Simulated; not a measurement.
# Pt: why a crystal expands when it is heated

Pt, cubic, space group Fm3̄m (No. 225). Phonons at six volumes (LDA) give the vibrational free energy that is added to the static energy. Triangles mark the minima; the curves are shifted so that they don't overlap.

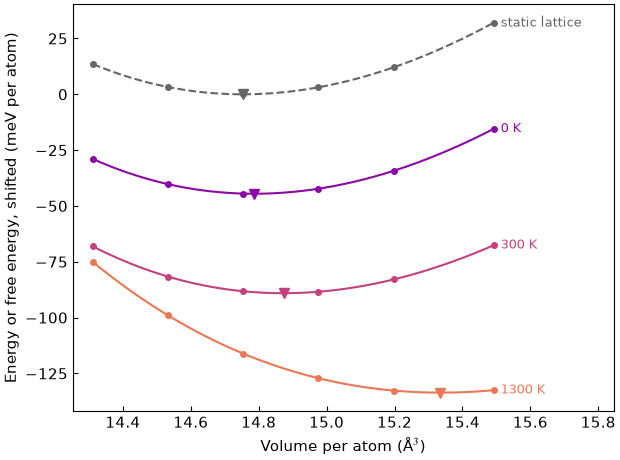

Zero-point vibrations alone move the best volume from 14.75 to 14.79 Å³ per atom, by 0.22 %. At 1300 K the minimum lies at 15.34 Å³, 3.7 % above that at 0 K. Where phonons soften on expansion, a larger volume gains entropy, and with temperature that outweighs the elastic cost.

Unless a measurement is named, the values are calculated.

Run time: 76 s on 8 threads of Arm Neoverse V2, shared host (DFPT phonons, LDA, Pt, 1 atom, k-mesh 20×20×20, cutoff 420 eV, q-mesh 4×4×4).
